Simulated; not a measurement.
**CH3ClMoOS2: molecular dynamics (part 1 of 2)**

System: CH3ClMoOS2, SMILES C[O][Mo](=[S])(=[S])[Cl].
Method: RKS BLYP-d3bj/def2-SVP.

The geometry comes from this level: PBE0-D4/def2-TZVP. Figures and captions count atoms from 1; the log counts them from 0 in places.

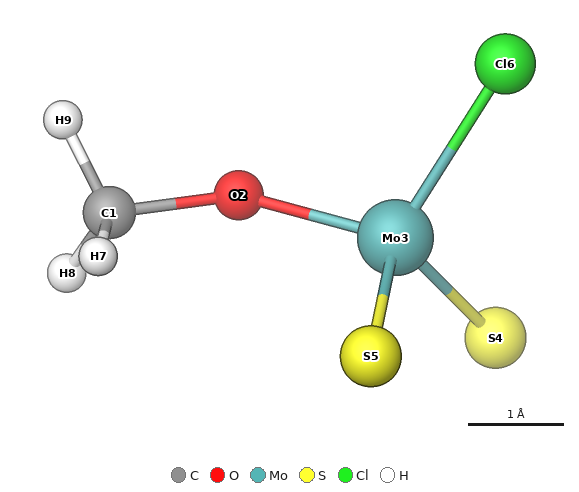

**Figure 1.** The structure as given in the input (ball-and-stick view, seen at a tilt; atoms are numbered from 1 in the order of the input). Sticks mark near contacts.

### Input file
```yaml
crystal:
  periodic: [false, false, false]
  atoms:
    - {symbol: C, position_ang: [0.988648, -0.538338, 1.155678]}
    - {symbol: O, position_ang: [-0.243982, -0.371849, 0.499944]}
    - {symbol: Mo, position_ang: [-0.950154, 0.418859, -0.982149]}
    - {symbol: S, position_ang: [-1.880471, -1.036160, -2.173726]}
    - {symbol: S, position_ang: [0.619226, 1.275617, -2.072642]}
    - {symbol: Cl, position_ang: [-2.435309, 2.009369, -0.422341]}
    - {symbol: H, position_ang: [1.754603, 0.094635, 0.699886]}
    - {symbol: H, position_ang: [1.286420, -1.587530, 1.089952]}
    - {symbol: H, position_ang: [0.861008, -0.264605, 2.205388]}
basis:
  gaussian: {orbitals: def2-SVP}
hamiltonian: {xc: {name: BLYP}, dispersion: d3bj}
md: {timestep: 1 fs, n_steps: 50, ensemble: nvt_nose_hoover, temperature: 300, initial_velocities: maxwell_boltzmann, seed: 295}
```

Hardware: 4 threads of AMD EPYC, 15 GiB of memory available, shared host.

Launched with:
```bash
dft run in.yaml --threads 4 --pin off --events-out ev --progress --plain --max-ram 11315MiB
```

### Log
```
Functional definition: BLYP
  name "BLYP"
  cite "Becke, Phys. Rev. A 38, 3098 (1988) doi:10.1103/PhysRevA.38.3098"
  cite "Lee, Yang & Parr, Phys. Rev. B 37, 785 (1988) doi:10.1103/PhysRevB.37.785"
  parameter beta = 0.0042
  parameter a = 0.04918
  parameter b = 0.132
  parameter c = 0.2533
  parameter d = 0.349
  exchange = b88_x(beta = beta)
  correlation = lyp_c(a = a, b = b, c = c, d = d)
1383 factors; their error is unknown
mean field evaluation 1: about -39164.7214 eV, gradient 5.9e1 eV
mean field evaluation 2: about -39057.9493 eV, gradient 2.1e2 eV
mean field evaluation 4: about -39158.7431 eV, gradient 8.0e1 eV
mean field evaluation 8: about -39172.6990 eV, gradient 2.5e0 eV
mean field evaluation 16: about -39172.6425 eV, gradient 5.7e-3 eV
mean field -39172.64251621 eV, -1439.5680602999 hartree, gradient 7.4e-5 eV, S^2 0.000000; 0 other end points of the search recorded, 0 dependent functions left out
the calculation of the forces begins
reference -39172.64293686 eV, -1439.5680757585 hartree; 40, 40 occupied and 88, 88 virtual orbitals, 1383 factors
md step     0: t =     0.00 fs  T =   300.0 K  F+E_penalty+E_count = -39173.45165649 eV  E_kin = 0.271446 eV  conserved = -39173.18021049 eV  (35 SCF iters)
these checks for a lower state are left out or cut short: starts, cluster_reference, orbital_swaps, neighbouring_geometries, increment
1383 factors; their error is unknown
mean field -39172.65007297 eV, -1439.5683380057 hartree, gradient 1.8e-5 eV, S^2 0.000000; 0 other end points of the search recorded, 0 dependent functions left out
the calculation of the forces begins
reference -39172.65049392 eV, -1439.5683534754 hartree; 40, 40 occupied and 88, 88 virtual orbitals, 1383 factors
md step     1: t =     1.00 fs  T =   306.5 K  F+E_penalty+E_count = -39173.45832733 eV  E_kin = 0.277336 eV  conserved = -39173.18099098 eV  (37 SCF iters, 15 dispersion substeps)
[... from here on the SCF iterations and repeated set-up lines of each step are left out, up to the last step ...]
md step     2: t =     2.00 fs  T =   260.3 K  F+E_penalty+E_count = -39173.41428226 eV  E_kin = 0.235560 eV  conserved = -39173.17872150 eV  (37 SCF iters, 15 dispersion substeps)
md step     3: t =     3.00 fs  T =   195.0 K  F+E_penalty+E_count = -39173.35232658 eV  E_kin = 0.176395 eV  conserved = -39173.17593660 eV  (37 SCF iters, 15 dispersion substeps)
md step     4: t =     4.00 fs  T =   154.8 K  F+E_penalty+E_count = -39173.31480060 eV  E_kin = 0.140046 eV  conserved = -39173.17477436 eV  (37 SCF iters, 15 dispersion substeps)
md step     5: t =     5.00 fs  T =   159.0 K  F+E_penalty+E_count = -39173.31972474 eV  E_kin = 0.143886 eV  conserved = -39173.17588576 eV  (37 SCF iters, 15 dispersion substeps)
md step     6: t =     6.00 fs  T =   189.9 K  F+E_penalty+E_count = -39173.35012550 eV  E_kin = 0.171862 eV  conserved = -39173.17835413 eV  (37 SCF iters, 15 dispersion substeps)
md step     7: t =     7.00 fs  T =   209.9 K  F+E_penalty+E_count = -39173.36952200 eV  E_kin = 0.189941 eV  conserved = -39173.17973683 eV  (37 SCF iters, 15 dispersion substeps)
md step     8: t =     8.00 fs  T =   201.3 K  F+E_penalty+E_count = -39173.35976438 eV  E_kin = 0.182128 eV  conserved = -39173.17786925 eV  (37 SCF iters, 15 dispersion substeps)
md step     9: t =     9.00 fs  T =   193.8 K  F+E_penalty+E_count = -39173.34984955 eV  E_kin = 0.175370 eV  conserved = -39173.17479891 eV  (37 SCF iters, 15 dispersion substeps)
md step    10: t =    10.00 fs  T =   230.0 K  F+E_penalty+E_count = -39173.38314400 eV  E_kin = 0.208103 eV  conserved = -39173.17546637 eV  (37 SCF iters, 15 dispersion substeps)
md step    11: t =    11.00 fs  T =   299.3 K  F+E_penalty+E_count = -39173.44959782 eV  E_kin = 0.270780 eV  conserved = -39173.17938644 eV  (37 SCF iters, 15 dispersion substeps)
md step    12: t =    12.00 fs  T =   344.7 K  F+E_penalty+E_count = -39173.49254879 eV  E_kin = 0.311919 eV  conserved = -39173.18137303 eV  (37 SCF iters, 15 dispersion substeps)
md step    13: t =    13.00 fs  T =   333.7 K  F+E_penalty+E_count = -39173.48077462 eV  E_kin = 0.301934 eV  conserved = -39173.17976006 eV  (37 SCF iters, 17 dispersion substeps)
md step    14: t =    14.00 fs  T =   287.7 K  F+E_penalty+E_count = -39173.43611516 eV  E_kin = 0.260273 eV  conserved = -39173.17691766 eV  (37 SCF iters, 17 dispersion substeps)
md step    15: t =    15.00 fs  T =   250.9 K  F+E_penalty+E_count = -39173.40110515 eV  E_kin = 0.226983 eV  conserved = -39173.17533539 eV  (37 SCF iters, 17 dispersion substeps)
md step    16: t =    16.00 fs  T =   249.3 K  F+E_penalty+E_count = -39173.40017628 eV  E_kin = 0.225545 eV  conserved = -39173.17597845 eV  (37 SCF iters, 17 dispersion substeps)
md step    17: t =    17.00 fs  T =   272.6 K  F+E_penalty+E_count = -39173.42344033 eV  E_kin = 0.246654 eV  conserved = -39173.17828232 eV  (37 SCF iters, 17 dispersion substeps)
md step    18: t =    18.00 fs  T =   284.8 K  F+E_penalty+E_count = -39173.43619626 eV  E_kin = 0.257678 eV  conserved = -39173.18017778 eV  (36 SCF iters, 17 dispersion substeps)
md step    19: t =    19.00 fs  T =   259.3 K  F+E_penalty+E_count = -39173.41192760 eV  E_kin = 0.234626 eV  conserved = -39173.17912350 eV  (37 SCF iters, 17 dispersion substeps)
md step    20: t =    20.00 fs  T =   215.3 K  F+E_penalty+E_count = -39173.36849542 eV  E_kin = 0.194851 eV  conserved = -39173.17561510 eV  (37 SCF iters, 17 dispersion substeps)
md step    21: t =    21.00 fs  T =   204.0 K  F+E_penalty+E_count = -39173.35692568 eV  E_kin = 0.184613 eV  conserved = -39173.17442534 eV  (37 SCF iters, 17 dispersion substeps)
md step    22: t =    22.00 fs  T =   241.4 K  F+E_penalty+E_count = -39173.39374202 eV  E_kin = 0.218429 eV  conserved = -39173.17758827 eV  (37 SCF iters, 17 dispersion substeps)
md step    23: t =    23.00 fs  T =   282.3 K  F+E_penalty+E_count = -39173.43363291 eV  E_kin = 0.255428 eV  conserved = -39173.18068182 eV  (37 SCF iters, 17 dispersion substeps)
md step    24: t =    24.00 fs  T =   279.1 K  F+E_penalty+E_count = -39173.43006261 eV  E_kin = 0.252557 eV  conserved = -39173.18020300 eV  (37 SCF iters, 17 dispersion substeps)
md step    25: t =    25.00 fs  T =   235.3 K  F+E_penalty+E_count = -39173.38748653 eV  E_kin = 0.212913 eV  conserved = -39173.17747650 eV  (37 SCF iters, 17 dispersion substeps)
md step    26: t =    26.00 fs  T =   191.8 K  F+E_penalty+E_count = -39173.34574426 eV  E_kin = 0.173526 eV  conserved = -39173.17530096 eV  (37 SCF iters, 17 dispersion substeps)
md step    27: t =    27.00 fs  T =   183.5 K  F+E_penalty+E_count = -39173.33806208 eV  E_kin = 0.166061 eV  conserved = -39173.17525393 eV  (37 SCF iters, 17 dispersion substeps)
md step    28: t =    28.00 fs  T =   211.5 K  F+E_penalty+E_count = -39173.36520453 eV  E_kin = 0.191333 eV  conserved = -39173.17731837 eV  (38 SCF iters, 17 dispersion substeps)
md step    29: t =    29.00 fs  T =   242.8 K  F+E_penalty+E_count = -39173.39587414 eV  E_kin = 0.219719 eV  conserved = -39173.17983702 eV  (38 SCF iters, 17 dispersion substeps)
md step    30: t =    30.00 fs  T =   240.6 K  F+E_penalty+E_count = -39173.39376319 eV  E_kin = 0.217729 eV  conserved = -39173.17997530 eV  (37 SCF iters, 17 dispersion substeps)
md step    31: t =    31.00 fs  T =   206.6 K  F+E_penalty+E_count = -39173.35950390 eV  E_kin = 0.186907 eV  conserved = -39173.17678773 eV  (37 SCF iters, 17 dispersion substeps)
md step    32: t =    32.00 fs  T =   188.3 K  F+E_penalty+E_count = -39173.34026564 eV  E_kin = 0.170342 eV  conserved = -39173.17434633 eV  (37 SCF iters, 17 dispersion substeps)
md step    33: t =    33.00 fs  T =   219.3 K  F+E_penalty+E_count = -39173.37035230 eV  E_kin = 0.198465 eV  conserved = -39173.17656291 eV  (37 SCF iters, 17 dispersion substeps)
md step    34: t =    34.00 fs  T =   268.4 K  F+E_penalty+E_count = -39173.41819029 eV  E_kin = 0.242851 eV  conserved = -39173.18033056 eV  (37 SCF iters, 17 dispersion substeps)
md step    35: t =    35.00 fs  T =   279.6 K  F+E_penalty+E_count = -39173.42848946 eV  E_kin = 0.252975 eV  conserved = -39173.18086684 eV  (37 SCF iters, 17 dispersion substeps)
md step    36: t =    36.00 fs  T =   241.1 K  F+E_penalty+E_count = -39173.39076827 eV  E_kin = 0.218161 eV  conserved = -39173.17830928 eV  (37 SCF iters, 17 dispersion substeps)
md step    37: t =    37.00 fs  T =   190.0 K  F+E_penalty+E_count = -39173.34154243 eV  E_kin = 0.171929 eV  conserved = -39173.17561275 eV  (38 SCF iters, 17 dispersion substeps)
md step    38: t =    38.00 fs  T =   169.0 K  F+E_penalty+E_count = -39173.32156332 eV  E_kin = 0.152903 eV  conserved = -39173.17491951 eV  (37 SCF iters, 17 dispersion substeps)
md step    39: t =    39.00 fs  T =   189.5 K  F+E_penalty+E_count = -39173.34152330 eV  E_kin = 0.171426 eV  conserved = -39173.17663202 eV  (37 SCF iters, 17 dispersion substeps)
md step    40: t =    40.00 fs  T =   224.1 K  F+E_penalty+E_count = -39173.37533274 eV  E_kin = 0.202803 eV  conserved = -39173.17939635 eV  (37 SCF iters, 17 dispersion substeps)
md step    41: t =    41.00 fs  T =   231.5 K  F+E_penalty+E_count = -39173.38256869 eV  E_kin = 0.209495 eV  conserved = -39173.18031853 eV  (37 SCF iters, 17 dispersion substeps)
md step    42: t =    42.00 fs  T =   201.9 K  F+E_penalty+E_count = -39173.35256250 eV  E_kin = 0.182690 eV  conserved = -39173.17748763 eV  (37 SCF iters, 17 dispersion substeps)
md step    43: t =    43.00 fs  T =   179.6 K  F+E_penalty+E_count = -39173.32860051 eV  E_kin = 0.162473 eV  conserved = -39173.17408160 eV  (37 SCF iters, 17 dispersion substeps)
md step    44: t =    44.00 fs  T =   212.4 K  F+E_penalty+E_count = -39173.35921241 eV  E_kin = 0.192153 eV  conserved = -39173.17537620 eV  (38 SCF iters, 17 dispersion substeps)
md step    45: t =    45.00 fs  T =   281.4 K  F+E_penalty+E_count = -39173.42564870 eV  E_kin = 0.254587 eV  conserved = -39173.17985037 eV  (37 SCF iters, 17 dispersion substeps)
md step    46: t =    46.00 fs  T =   321.0 K  F+E_penalty+E_count = -39173.46274750 eV  E_kin = 0.290469 eV  conserved = -39173.18164915 eV  (37 SCF iters, 17 dispersion substeps)
md step    47: t =    47.00 fs  T =   300.1 K  F+E_penalty+E_count = -39173.44108097 eV  E_kin = 0.271506 eV  conserved = -39173.17954618 eV  (37 SCF iters, 17 dispersion substeps)
md step    48: t =    48.00 fs  T =   246.7 K  F+E_penalty+E_count = -39173.38922463 eV  E_kin = 0.223207 eV  conserved = -39173.17652114 eV  (37 SCF iters, 17 dispersion substeps)
md step    49: t =    49.00 fs  T =   207.9 K  F+E_penalty+E_count = -39173.35240356 eV  E_kin = 0.188155 eV  conserved = -39173.17520321 eV  (37 SCF iters, 17 dispersion substeps)
these checks for a lower state are left out or cut short: starts, cluster_reference, orbital_swaps, neighbouring_geometries, increment
1383 factors; their error is unknown
mean field -39172.56320278 eV, -1439.5651455852 hartree, gradient 2.1e-5 eV, S^2 0.000000; 0 other end points of the search recorded, 0 dependent functions left out
the calculation of the forces begins
reference -39172.56362619 eV, -1439.5651611453 hartree; 40, 40 occupied and 88, 88 virtual orbitals, 1383 factors
1383 factors; their error is unknown
mean field evaluation 448: about -39172.5632 eV, gradient 1.9e-4 eV
mean field -39172.56320278 eV, -1439.5651455852 hartree, gradient 2.2e-5 eV, S^2 0.000000; 1 other end points of the search recorded, 0 dependent functions left out
the calculation of the forces begins
reference -39172.56362619 eV, -1439.5651611453 hartree; 40, 40 occupied and 88, 88 virtual orbitals, 1383 factors
md step    50: t =    50.00 fs  T =   205.6 K  F+E_penalty+E_count = -39173.35100753 eV  E_kin = 0.186007 eV  conserved = -39173.17637828 eV  (37 SCF iters, 17 dispersion substeps)
```

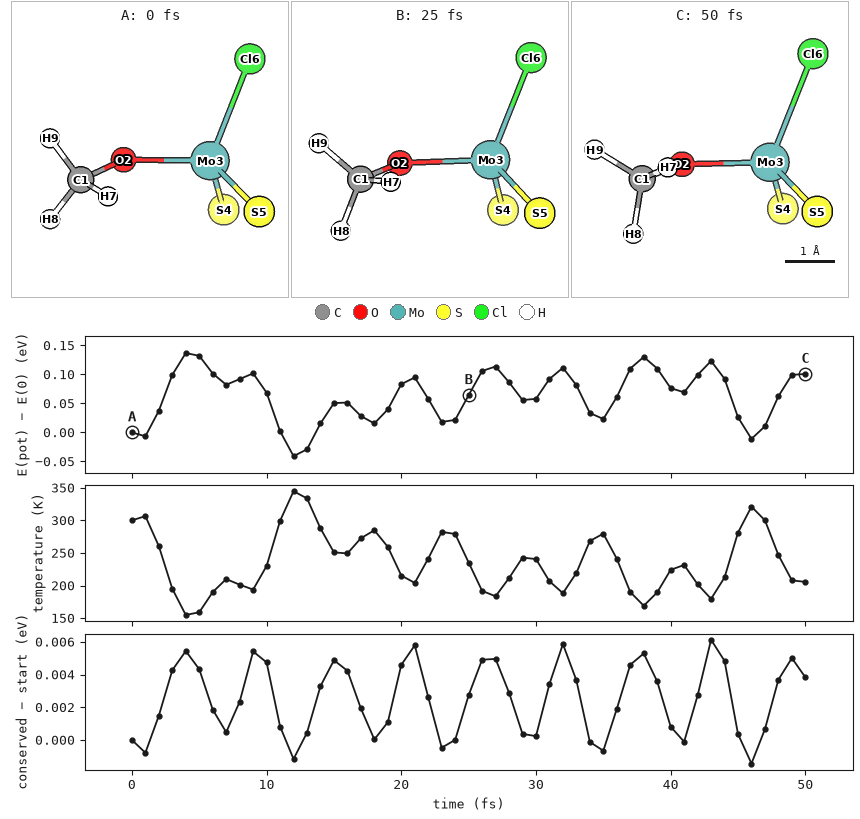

**Figure 2.** Frames of the molecular dynamics (ball-and-stick, seen at a tilt) above the curves, on which the letters mark them. The trajectory kept here has 51 frames over 50 fs. The temperature starts at 300 K, ranges from 155 to 345 K and averages 226 K over the second half. The potential energy ends 0.101 eV above its first value. The conserved quantity stays within 0.0076 eV. After an unweighted best fit of the last frame on the first, the root-mean-square displacement is 0.32 Å, and H8 has moved furthest (0.52 Å).

```
Total energy: -39173.35143094 eV, -1439.5941124358 hartree
Atom 0 at     1.026784    -0.472063     1.160677 Å, force     1.715393     0.429100     0.201523 eV/Å
Atom 1 at    -0.198245    -0.453901     0.466518 Å, force    -0.355177     0.045072     0.443465 eV/Å
Atom 2 at    -0.933601     0.395773    -1.001804 Å, force    -1.401105     0.833712     0.708339 eV/Å
Atom 3 at    -1.959168    -1.081631    -2.163906 Å, force     0.157806    -0.003796    -0.240456 eV/Å
Atom 4 at     0.692339     1.292634    -2.022913 Å, force     0.332966     0.121124    -0.499010 eV/Å
Atom 5 at    -2.516207     2.101984    -0.409885 Å, force     0.837426    -0.856130    -0.251468 eV/Å
Atom 6 at     1.580410     0.545704     1.096326 Å, force    -0.706496    -1.063256    -0.008265 eV/Å
Atom 7 at     1.688082    -1.243352     0.631632 Å, force    -0.447844     0.530850     0.794858 eV/Å
Atom 8 at     0.900210    -0.701911     2.277141 Å, force    -0.132970    -0.036676    -1.148986 eV/Å
Dipole moment:     0.521020    -0.178205     0.462416 e Å
```

### Trajectory as extended XYZ (Å, eV, eV/Å), 23 of the 51 frames kept, from step=0 to step=50
```
9
Properties=species:S:1:pos:R:3:forces:R:3 step=0 time_fs=0.0 energy=-39173.45166 temperature=300.0
C     0.9886   -0.5383    1.1557   -0.0336  -0.0435   0.0404
O    -0.2440   -0.3718    0.4999   -0.0259  -0.3693   0.5778
Mo   -0.9502    0.4189   -0.9821   -0.4590   0.3233   0.3537
S    -1.8805   -1.0362   -2.1737   -0.6384  -1.0192  -0.8122
S     0.6192    1.2756   -2.0726    1.1180   0.5887  -0.7360
Cl   -2.4353    2.0094   -0.4223   -0.5786   0.6203   0.2228
H     1.7546    0.0946    0.6999    0.4267   0.3208  -0.2164
H     1.2864   -1.5875    1.0900    0.2062  -0.5483   0.0015
H     0.8610   -0.2646    2.2054   -0.0153   0.1273   0.5684
9
Properties=species:S:1:pos:R:3:forces:R:3 step=2 time_fs=2.0 energy=-39173.41428 temperature=260.3
C     0.9927   -0.5391    1.1501    0.5732   0.0612   0.7437
O    -0.2513   -0.3741    0.4906    0.7412  -0.5866   0.9605
Mo   -0.9522    0.4198   -0.9804   -0.3760   0.4220  -0.1462
S    -1.8835   -1.0381   -2.1716   -0.6120  -0.9682  -0.7812
S     0.6254    1.2778   -2.0718    0.9567   0.5066  -0.6328
Cl   -2.4324    2.0063   -0.4247   -0.6623   0.7106   0.2643
H     1.8006    0.1433    0.7497   -0.5276  -0.3480  -0.0947
H     1.3358   -1.6185    1.0548   -0.2942   0.7528   0.2437
H     0.8292   -0.2228    2.2273    0.2010  -0.5504  -0.5573
9
Properties=species:S:1:pos:R:3:forces:R:3 step=5 time_fs=5.0 energy=-39173.31973 temperature=159.0
C     1.0023   -0.5395    1.1464    0.5335   0.5714   0.8746
O    -0.2586   -0.3802    0.4811    1.3910  -0.7494   1.2471
Mo   -0.9556    0.4214   -0.9780   -0.1372   0.4234  -0.7351
S    -1.8893   -1.0432   -2.1702   -0.5311  -0.8201  -0.6814
S     0.6367    1.2822   -2.0719    0.6575   0.3555  -0.4430
Cl   -2.4295    2.0033   -0.4276   -0.7663   0.8235   0.3164
H     1.8276    0.1884    0.8159   -0.9584  -0.6244  -0.3023
H     1.3867   -1.6091    1.0207   -0.5053   0.9219   0.3680
H     0.7971   -0.2028    2.2191    0.3164  -0.9016  -0.6443
```

Timing: the run behind this (9 atoms in its input) took 42 s on 4 threads of AMD EPYC 9R45. The machine was shared, and the program was a development build.
